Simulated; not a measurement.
## Run report: C6H14S, geometry relaxation (part 1 of 2)

C6H14S, computed with RKS PBE0-D4/def2-TZVP.

The geometry: PBE-D4/def2-SVP start. Figures and captions count atoms from 1; the log counts them from 0 in places.

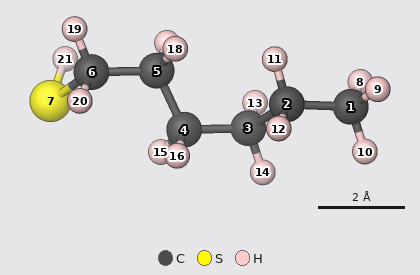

**Figure 1.** The structure as given in the input (ball-and-stick view, seen at a tilt; atoms are numbered from 1 in the order of the input). Bond lengths as drawn: C–C 1.53 Å, C–H 1.11 Å, C–S 1.84 Å and H–S 1.36 Å.

## Input
```yaml
crystal:
  periodic: [false, false, false]
  atoms:
    - {symbol: C, position_ang: [-2.196473, -1.041985, 2.182407]}
    - {symbol: C, position_ang: [-1.265345, -0.129830, 1.380232]}
    - {symbol: C, position_ang: [-0.995702, -0.640540, -0.041150]}
    - {symbol: C, position_ang: [-0.130467, 0.279458, -0.911817]}
    - {symbol: C, position_ang: [1.309054, 0.458885, -0.417885]}
    - {symbol: C, position_ang: [2.204344, 1.264532, -1.363341]}
    - {symbol: S, position_ang: [2.459616, 0.522510, -3.027993]}
    - {symbol: H, position_ang: [-1.771418, -2.062933, 2.283048]}
    - {symbol: H, position_ang: [-2.375456, -0.652663, 3.205213]}
    - {symbol: H, position_ang: [-3.184291, -1.145988, 1.685881]}
    - {symbol: H, position_ang: [-0.304329, -0.013298, 1.928104]}
    - {symbol: H, position_ang: [-1.702252, 0.892752, 1.320529]}
    - {symbol: H, position_ang: [-0.518265, -1.645987, 0.016366]}
    - {symbol: H, position_ang: [-1.970749, -0.803791, -0.551847]}
    - {symbol: H, position_ang: [-0.090921, -0.120998, -1.947528]}
    - {symbol: H, position_ang: [-0.614650, 1.280134, -0.989340]}
    - {symbol: H, position_ang: [1.769810, -0.540336, -0.243009]}
    - {symbol: H, position_ang: [1.318443, 0.972294, 0.569558]}
    - {symbol: H, position_ang: [3.194142, 1.463609, -0.904712]}
    - {symbol: H, position_ang: [1.749629, 2.253791, -1.583691]}
    - {symbol: H, position_ang: [3.115290, -0.589626, -2.589026]}
basis:
  gaussian: {orbitals: def2-TZVP}
hamiltonian: {xc: pbe0, dispersion: d4}
relax: {f_tol: 0.005, max_steps: 150}
```

Machine: 2 CPU threads and a GPU, shared host.

Launch command:
```bash
dft run in.yaml --threads 2 --pin off --events-out ev --progress --plain --max-ram 32768MiB --backend cuda --devices 0, --max-vram 18GiB
```

## The program's output
```
Functional definition: PBE0
  name "PBE0"
  cite "Adamo & Barone, J. Chem. Phys. 110, 6158 (1999) doi:10.1063/1.478522"
  cite "Perdew, Burke & Ernzerhof, Phys. Rev. Lett. 77, 3865 (1996) doi:10.1103/PhysRevLett.77.3865"
  parent pbe
  parameter a = 0.25
  parameter kappa = 0.804
  parameter beta = 0.06672455060314922
  exchange = (1 - a)*pbe_x(kappa = kappa, mu = beta*pi^2/3) + a*exact_x
  correlation = pbe_c(beta = beta)
1967 factors; their error is unknown
mean field evaluation 1: about -17262.6060 eV, gradient 7.7e1 eV
mean field evaluation 2: about -17253.3316 eV, gradient 9.6e1 eV
mean field evaluation 4: about -17277.1297 eV, gradient 4.3e0 eV
mean field evaluation 8: about -17277.1777 eV, gradient 7.7e-2 eV
mean field evaluation 16: about -17277.1599 eV, gradient 4.3e-4 eV
mean field -17277.15985645 eV, -634.9239138449 hartree, gradient 2.1e-5 eV, S^2 0.000000; 0 other end points of the search recorded, 0 dependent functions left out
the calculation of the forces begins
reference -17277.15989763 eV, -634.9239153582 hartree; 33, 33 occupied and 274, 274 virtual orbitals, 1967 factors
relax step   1: F+E_penalty+E_count = -17277.54419092 eV  Δ(F+E_penalty+E_count) = +0.000e0 eV  max|allowed force component| = 6.735e-1 eV/Å  Δτ_max = 0.0000 Å  (29 SCF iters, accepted)
these checks for a lower state are left out or cut short: starts, cluster_reference, orbital_swaps, neighbouring_geometries, increment
1967 factors; their error is unknown
mean field -17277.23604573 eV, -634.9267137495 hartree, gradient 1.4e-5 eV, S^2 0.000000; 0 other end points of the search recorded, 0 dependent functions left out
the calculation of the forces begins
reference -17277.23608647 eV, -634.9267152466 hartree; 33, 33 occupied and 274, 274 virtual orbitals, 1967 factors
relax step   2: F+E_penalty+E_count = -17277.62380170 eV  Δ(F+E_penalty+E_count) = -7.961e-2 eV  max|allowed force component| = 2.522e-1 eV/Å  Δτ_max = 0.0413 Å  (31 SCF iters, accepted)
these checks for a lower state are left out or cut short: starts, cluster_reference, orbital_swaps, neighbouring_geometries, increment
1967 factors; their error is unknown
mean field evaluation 32: about -17277.2443 eV, gradient 1.3e-5 eV
mean field -17277.24426131 eV, -634.9270156664 hartree, gradient 1.3e-5 eV, S^2 0.000000; 0 other end points of the search recorded, 0 dependent functions left out
the calculation of the forces begins
reference -17277.24430195 eV, -634.9270171600 hartree; 33, 33 occupied and 274, 274 virtual orbitals, 1967 factors
relax step   3: F+E_penalty+E_count = -17277.63225245 eV  Δ(F+E_penalty+E_count) = -8.451e-3 eV  max|allowed force component| = 8.409e-2 eV/Å  Δτ_max = 0.0319 Å  (32 SCF iters, accepted)
these checks for a lower state are left out or cut short: starts, cluster_reference, orbital_swaps, neighbouring_geometries, increment
1967 factors; their error is unknown
mean field -17277.24445778 eV, -634.9270228864 hartree, gradient 1.3e-5 eV, S^2 0.000000; 0 other end points of the search recorded, 0 dependent functions left out
the calculation of the forces begins
reference -17277.24449840 eV, -634.9270243792 hartree; 33, 33 occupied and 274, 274 virtual orbitals, 1967 factors
relax step   4: F+E_penalty+E_count = -17277.63283295 eV  Δ(F+E_penalty+E_count) = -5.805e-4 eV  max|allowed force component| = 3.165e-2 eV/Å  Δτ_max = 0.0100 Å  (31 SCF iters, accepted)
these checks for a lower state are left out or cut short: starts, cluster_reference, orbital_swaps, neighbouring_geometries, increment
1967 factors; their error is unknown
mean field -17277.24472526 eV, -634.9270327163 hartree, gradient 1.3e-5 eV, S^2 0.000000; 0 other end points of the search recorded, 0 dependent functions left out
the calculation of the forces begins
reference -17277.24476589 eV, -634.9270342093 hartree; 33, 33 occupied and 274, 274 virtual orbitals, 1967 factors
relax step   5: F+E_penalty+E_count = -17277.63297234 eV  Δ(F+E_penalty+E_count) = -1.394e-4 eV  max|allowed force component| = 3.358e-3 eV/Å  Δτ_max = 0.0182 Å  (31 SCF iters, accepted)
these checks for a lower state are left out or cut short: starts, cluster_reference, orbital_swaps, neighbouring_geometries, increment
1967 factors; their error is unknown
mean field -17277.24481526 eV, -634.9270360238 hartree, gradient 1.3e-5 eV, S^2 0.000000; 0 other end points of the search recorded, 0 dependent functions left out
the calculation of the forces begins
reference -17277.24485589 eV, -634.9270375168 hartree; 33, 33 occupied and 274, 274 virtual orbitals, 1967 factors
relax step   6: F+E_penalty+E_count = -17277.63300998 eV  Δ(F+E_penalty+E_count) = -3.764e-5 eV  max|allowed force component| = 1.129e-2 eV/Å  Δτ_max = 0.0150 Å  (32 SCF iters, accepted)
these checks for a lower state are left out or cut short: starts, cluster_reference, orbital_swaps, neighbouring_geometries, increment
1967 factors; their error is unknown
mean field -17277.24482854 eV, -634.9270365119 hartree, gradient 1.3e-5 eV, S^2 0.000000; 0 other end points of the search recorded, 0 dependent functions left out
the calculation of the forces begins
reference -17277.24486917 eV, -634.9270380047 hartree; 33, 33 occupied and 274, 274 virtual orbitals, 1967 factors
relax step   7: F+E_penalty+E_count = -17277.63302095 eV  Δ(F+E_penalty+E_count) = -1.097e-5 eV  max|allowed force component| = 4.940e-3 eV/Å  Δτ_max = 0.0069 Å  (33 SCF iters, accepted)
1967 factors; their error is unknown
mean field evaluation 64: about -17277.2441 eV, gradient 6.9e-1 eV
```

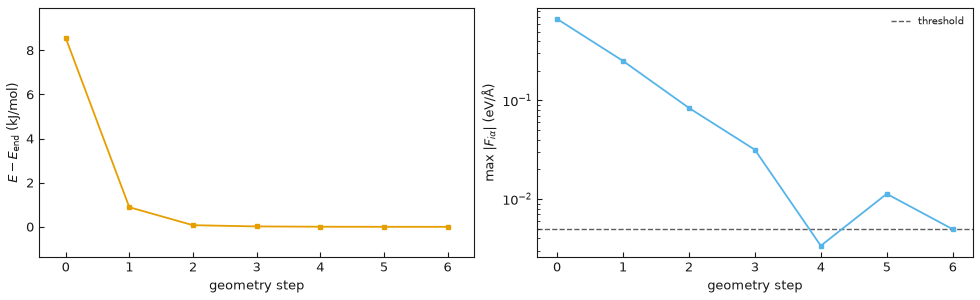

**Figure 2.** Progress of the relaxation, step by step (the first geometry is step 0 here and step 1 in the log).

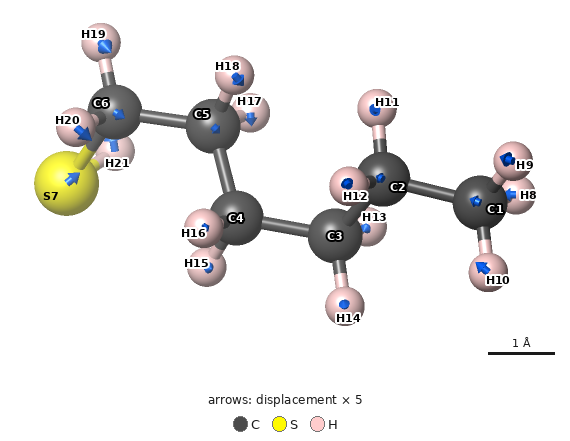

**Figure 3.** The starting structure with the displacements as blue arrows, magnified 5 times (ball-and-stick view, seen at a tilt). The two geometries are laid on each other by the best rigid fit. The energy falls by 8.57 kJ/mol in 6 geometry steps. The largest force component goes from 0.67 to 0.0049 eV/Å. The atom that moves furthest after the best rigid fit is H21 (0.086 Å). Largest moves by element: H 0.086 Å, S 0.054 Å, C 0.039 Å. Among the contacts that change: C6–S7 1.840 → 1.815 Å, S7–H21 1.364 → 1.343 Å, C2–H11 1.112 → 1.095 Å, C1–H10 1.110 → 1.094 Å. (Atoms are counted from 1 in the order of the input.)

```
mean field -17277.24482854 eV, -634.9270365119 hartree, gradient 1.3e-5 eV, S^2 0.000000; 1 other end points of the search recorded, 0 dependent functions left out
the calculation of the forces begins
reference -17277.24486917 eV, -634.9270380047 hartree; 33, 33 occupied and 274, 274 virtual orbitals, 1967 factors
Total energy: -17277.63306157 eV, -634.9413038124 hartree
Atom 0 at    -2.167997    -1.025801     2.165270 Å, force    -0.000158    -0.000162    -0.000447 eV/Å
Atom 1 at    -1.241194    -0.124532     1.367961 Å, force     0.000417     0.000326     0.000484 eV/Å
Atom 2 at    -0.999121    -0.634554    -0.044716 Å, force     0.000431    -0.000500    -0.000246 eV/Å
Atom 3 at    -0.141628     0.275892    -0.911894 Å, force    -0.000780     0.000363     0.000000 eV/Å
Atom 4 at     1.287024     0.436926    -0.419609 Å, force     0.000786     0.000349    -0.000600 eV/Å
Atom 5 at     2.169959     1.250270    -1.350949 Å, force    -0.001963     0.001907     0.004940 eV/Å
Atom 6 at     2.467055     0.504365    -2.978164 Å, force     0.001751    -0.002021    -0.002382 eV/Å
Atom 7 at    -1.754203    -2.034333     2.254638 Å, force    -0.000338     0.000321    -0.000165 eV/Å
Atom 8 at    -2.331954    -0.643848     3.175533 Å, force     0.000271    -0.000250    -0.000440 eV/Å
Atom 9 at    -3.144257    -1.114206     1.680176 Å, force     0.000374     0.000214     0.000283 eV/Å
Atom 10 at    -0.288243    -0.026888     1.898497 Å, force    -0.000307    -0.000265    -0.000268 eV/Å
Atom 11 at    -1.664302     0.886019     1.315633 Å, force     0.000278    -0.000322     0.000068 eV/Å
Atom 12 at    -0.535805    -1.628386     0.004758 Å, force    -0.000137     0.000332    -0.000093 eV/Å
Atom 13 at    -1.968332    -0.780291    -0.535539 Å, force     0.000447     0.000295     0.000074 eV/Å
Atom 14 at    -0.114910    -0.117116    -1.932667 Å, force     0.000158    -0.000125     0.000475 eV/Å
Atom 15 at    -0.611689     1.265923    -0.975330 Å, force    -0.000009    -0.000145     0.000070 eV/Å
Atom 16 at     1.737564    -0.551396    -0.267072 Å, force    -0.000060     0.000718     0.000258 eV/Å
Atom 17 at     1.295266     0.931140     0.558570 Å, force    -0.000402     0.000013     0.000050 eV/Å
Atom 18 at     3.133662     1.469255    -0.888350 Å, force    -0.000470    -0.000769    -0.001561 eV/Å
Atom 19 at     1.700767     2.211967    -1.578342 Å, force     0.000371    -0.000996    -0.000266 eV/Å
Atom 20 at     3.172347    -0.550418    -2.538404 Å, force    -0.000661     0.000719    -0.000237 eV/Å
Dipole moment:    -0.002361    -0.005626     0.338133 e Å
```

The PBE0-D4/def2-TZVP relaxation behind this (21 atoms in its input) took 35 s of wall time on one NVIDIA H100 GPU, with 2 threads of AMD EPYC 7R13. The machine and GPU were shared, and the program was a development build.
